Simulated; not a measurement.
# BGe2H (singlet): geometry optimisation

Where does this start of BGe2H (singlet) end when it is relaxed?

The runs use an electronic-structure code, Gaussian basis; RKS PBE0/def2-TZVP.

### 1 Where the work starts

4 atoms, charge 0, spin multiplicity 1.

Atoms are counted from 1 here; the program's logs count them from 0.

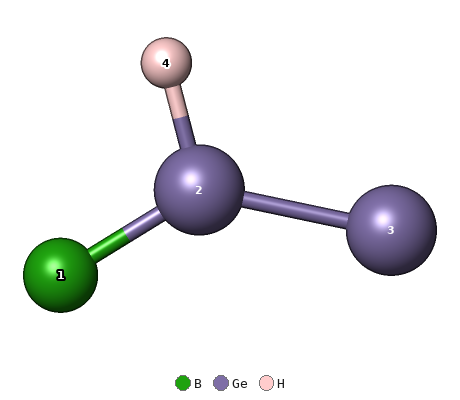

As it starts; boron green, germanium purple, hydrogen pink; atoms are numbered from 1 in the order of the file.

As a file:

```
B    -2.62526   -0.30904   -0.00273
Ge   -0.86630    0.42011    0.00288
Ge    1.27099   -0.40115   -0.00267
H    -1.00697    1.94882    0.01393
```

The start was built by rule and, where that kept it together, relaxed with GFN2-xTB. Sticks and bond lists go by distance. No spin-orbit coupling is included. 

### 2 The run

Contents of in.yaml:

```yaml
crystal:
  periodic: [false, false, false]
  atoms:
    - {symbol: B, position_ang: [-2.625258, -0.309039, -0.002731]}
    - {symbol: Ge, position_ang: [-0.866303, 0.420105, 0.002881]}
    - {symbol: Ge, position_ang: [1.270992, -0.401152, -0.002668]}
    - {symbol: H, position_ang: [-1.006966, 1.948820, 0.013928]}
basis:
  gaussian: {orbitals: def2-TZVP}
hamiltonian: {xc: pbe0}
relax: {f_tol: 0.004, max_steps: 80}
```

Command:

```console
$ dft run in.yaml --threads 1 --pin off --events-out ev --progress --plain --max-ram 2176MiB
```

What it wrote:

```text
Functional definition: PBE0
  name "PBE0"
  cite "Adamo & Barone, J. Chem. Phys. 110, 6158 (1999) doi:10.1063/1.478522"
  cite "Perdew, Burke & Ernzerhof, Phys. Rev. Lett. 77, 3865 (1996) doi:10.1103/PhysRevLett.77.3865"
  parent pbe
  parameter a = 0.25
  parameter kappa = 0.804
  parameter beta = 0.06672455060314922
  exchange = (1 - a)*pbe_x(kappa = kappa, mu = beta*pi^2/3) + a*exact_x
  correlation = pbe_c(beta = beta)
1015 factors; their error is unknown
mean field evaluation 1: about -113703.2766 eV, gradient 3.4e1 eV
mean field evaluation 2: about -113650.7582 eV, gradient 9.8e1 eV
mean field evaluation 4: about -113707.6367 eV, gradient 8.8e0 eV
mean field evaluation 8: about -113707.8178 eV, gradient 1.6e-1 eV
mean field evaluation 16: about -113708.3607 eV, gradient 1.5e-3 eV
mean field -113708.36073522 eV, -4178.7051827243 hartree, gradient 5.7e-5 eV, S^2 0.000000; 0 other end points of the search recorded, 0 dependent functions left out
the calculation of the forces begins
reference -113708.36076017 eV, -4178.7051836410 hartree; 35, 35 occupied and 98, 98 virtual orbitals, 1015 factors
relax step   1: F+E_penalty+E_count = -113708.36073522 eV  Δ(F+E_penalty+E_count) = +0.000e0 eV  max|allowed force component| = 2.566e0 eV/Å  Δτ_max = 0.0000 Å  (35 SCF iters, accepted)
these checks for a lower state are left out or cut short: starts, cluster_reference, orbital_swaps, neighbouring_geometries, increment
1015 factors; their error is unknown
mean field -113708.54051637 eV, -4178.7117895595 hartree, gradient 6.8e-6 eV, S^2 0.000000; 0 other end points of the search recorded, 0 dependent functions left out
the calculation of the forces begins
reference -113708.54054142 eV, -4178.7117904800 hartree; 35, 35 occupied and 98, 98 virtual orbitals, 1015 factors
relax step   2: F+E_penalty+E_count = -113708.54051637 eV  Δ(F+E_penalty+E_count) = -1.798e-1 eV  max|allowed force component| = 1.127e0 eV/Å  Δτ_max = 0.0573 Å  (38 SCF iters, accepted)
these checks for a lower state are left out or cut short: starts, cluster_reference, orbital_swaps, neighbouring_geometries, increment
1015 factors; their error is unknown
mean field evaluation 32: about -113708.0417 eV, gradient 7.3e-2 eV
mean field -113708.58799493 eV, -4178.7135343643 hartree, gradient 1.3e-5 eV, S^2 0.000000; 0 other end points of the search recorded, 0 dependent functions left out
the calculation of the forces begins
reference -113708.58801996 eV, -4178.7135352844 hartree; 35, 35 occupied and 98, 98 virtual orbitals, 1015 factors
relax step   3: F+E_penalty+E_count = -113708.58799493 eV  Δ(F+E_penalty+E_count) = -4.748e-2 eV  max|allowed force component| = 6.951e-1 eV/Å  Δτ_max = 0.2000 Å  (43 SCF iters, accepted)
these checks for a lower state are left out or cut short: starts, cluster_reference, orbital_swaps, neighbouring_geometries, increment
1015 factors; their error is unknown
mean field -113708.59123608 eV, -4178.7136534745 hartree, gradient 2.2e-5 eV, S^2 0.000000; 0 other end points of the search recorded, 0 dependent functions left out
the calculation of the forces begins
reference -113708.59126113 eV, -4178.7136543953 hartree; 35, 35 occupied and 98, 98 virtual orbitals, 1015 factors
relax step   4: F+E_penalty+E_count = -113708.59123608 eV  Δ(F+E_penalty+E_count) = -3.241e-3 eV  max|allowed force component| = 4.532e-1 eV/Å  Δτ_max = 0.1487 Å  (40 SCF iters, accepted)
these checks for a lower state are left out or cut short: starts, cluster_reference, orbital_swaps, neighbouring_geometries, increment
1015 factors; their error is unknown
mean field -113708.60713168 eV, -4178.7142376271 hartree, gradient 2.0e-5 eV, S^2 0.000000; 0 other end points of the search recorded, 0 dependent functions left out
the calculation of the forces begins
reference -113708.60715666 eV, -4178.7142385451 hartree; 35, 35 occupied and 98, 98 virtual orbitals, 1015 factors
relax step   5: F+E_penalty+E_count = -113708.60713168 eV  Δ(F+E_penalty+E_count) = -1.590e-2 eV  max|allowed force component| = 1.627e-1 eV/Å  Δτ_max = 0.1180 Å  (43 SCF iters, accepted)
these checks for a lower state are left out or cut short: starts, cluster_reference, orbital_swaps, neighbouring_geometries, increment
1015 factors; their error is unknown
mean field -113708.61132807 eV, -4178.7143918415 hartree, gradient 2.4e-5 eV, S^2 0.000000; 0 other end points of the search recorded, 0 dependent functions left out
the calculation of the forces begins
reference -113708.61135304 eV, -4178.7143927592 hartree; 35, 35 occupied and 98, 98 virtual orbitals, 1015 factors
relax step   6: F+E_penalty+E_count = -113708.61132807 eV  Δ(F+E_penalty+E_count) = -4.196e-3 eV  max|allowed force component| = 3.876e-2 eV/Å  Δτ_max = 0.0498 Å  (37 SCF iters, accepted)
these checks for a lower state are left out or cut short: starts, cluster_reference, orbital_swaps, neighbouring_geometries, increment
1015 factors; their error is unknown
mean field evaluation 64: about -113708.0641 eV, gradient 1.5e0 eV
mean field -113708.61146902 eV, -4178.7143970213 hartree, gradient 2.7e-5 eV, S^2 0.000000; 0 other end points of the search recorded, 0 dependent functions left out
the calculation of the forces begins
reference -113708.61149400 eV, -4178.7143979395 hartree; 35, 35 occupied and 98, 98 virtual orbitals, 1015 factors
relax step   7: F+E_penalty+E_count = -113708.61146902 eV  Δ(F+E_penalty+E_count) = -1.410e-4 eV  max|allowed force component| = 1.852e-2 eV/Å  Δτ_max = 0.0195 Å  (37 SCF iters, accepted)
these checks for a lower state are left out or cut short: starts, cluster_reference, orbital_swaps, neighbouring_geometries, increment
1015 factors; their error is unknown
mean field -113708.61150408 eV, -4178.7143983100 hartree, gradient 1.9e-5 eV, S^2 0.000000; 0 other end points of the search recorded, 0 dependent functions left out
the calculation of the forces begins
reference -113708.61152907 eV, -4178.7143992281 hartree; 35, 35 occupied and 98, 98 virtual orbitals, 1015 factors
relax step   8: F+E_penalty+E_count = -113708.61150408 eV  Δ(F+E_penalty+E_count) = -3.507e-5 eV  max|allowed force component| = 5.185e-4 eV/Å  Δτ_max = 0.0036 Å  (38 SCF iters, accepted)
1015 factors; their error is unknown
mean field evaluation 96: about -113708.6115 eV, gradient 4.0e-4 eV
mean field -113708.61150408 eV, -4178.7143983100 hartree, gradient 2.0e-5 eV, S^2 0.000000; 1 other end points of the search recorded, 0 dependent functions left out
the calculation of the forces begins
reference -113708.61152907 eV, -4178.7143992281 hartree; 35, 35 occupied and 98, 98 virtual orbitals, 1015 factors
Total energy: -113708.61152907 eV, -4178.7143992281 hartree
Atom 0 at    -2.586786    -0.465131    -0.003854 Å, force    -0.000226     0.000106     0.000001 eV/Å
Atom 1 at    -0.769349     0.587965     0.004115 Å, force    -0.000358     0.000327     0.000002 eV/Å
Atom 2 at     1.195266    -0.559936    -0.003832 Å, force     0.000519    -0.000086    -0.000001 eV/Å
Atom 3 at    -1.066666     2.095835     0.014982 Å, force     0.000065    -0.000348    -0.000003 eV/Å
Dipole moment:     0.466647     0.115291     0.000923 e Å
```

It took 52 s on 1 thread of Arm Neoverse V2, shared host; peak memory 0.29 GiB.

Step by step:

```
step  energy from step 1 (eV)  largest force component (eV/Å)
   1                   0.0000                          2.5656
   2                  -0.1798                          1.1269
   3                  -0.2273                          0.6951
   4                  -0.2305                          0.4532
   5                  -0.2464                          0.1627
   6                  -0.2506                          0.0388
   7                  -0.2507                          0.0185
   8                  -0.2508                          0.0005
```

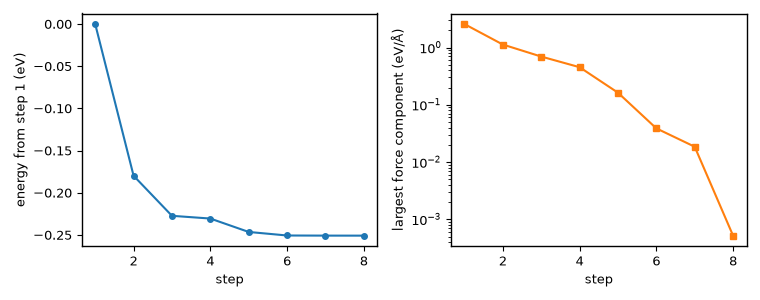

Energy and force, step by step.

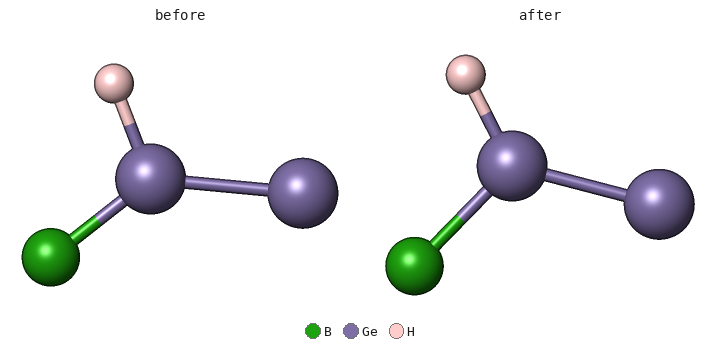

The geometry before (left) and after (right).

Bonds that changed most:

```
   bond  before (Å)  after (Å)  change (Å)
 B1–Ge2       1.904      2.101      +0.196
Ge2–Ge3       2.290      2.275      -0.014
 Ge2–H4       1.535      1.537      +0.002
```

Mulliken charges at the end point, from the report:

```
atom  value (e)
  B1      -0.06
 Ge2      -0.08
 Ge3       0.09
  H4       0.05
```

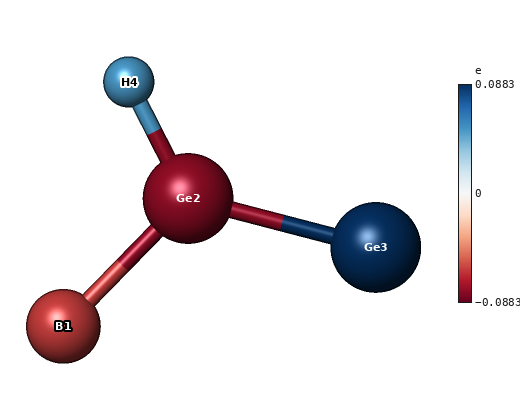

Mulliken charges at the end point, from the report, as colours on the atoms.

At the end: Bond lengths: B1–Ge2 2.101 Å, Ge2–Ge3 2.275 Å, Ge2–H4 1.537 Å. Angles: B1–Ge2–Ge3 119.6°, B1–Ge2–H4 108.9°, Ge3–Ge2–H4 131.5°.

### 3 Summary of results

| quantity | value |
| --- | --- |
| steps | 8 |
| energy gained | 0.251 eV |
| shift from the start (rms) | 0.173 Å |
| total energy | -113708.6115 eV |
| dipole moment | 2.31 D |

In words: The bonds of the start are those of the end. B1–Ge2 went from 1.904 to 2.101 Å. No vibrations were run, so this is a stationary point, not a proven minimum, and this spin need not be the ground state's.
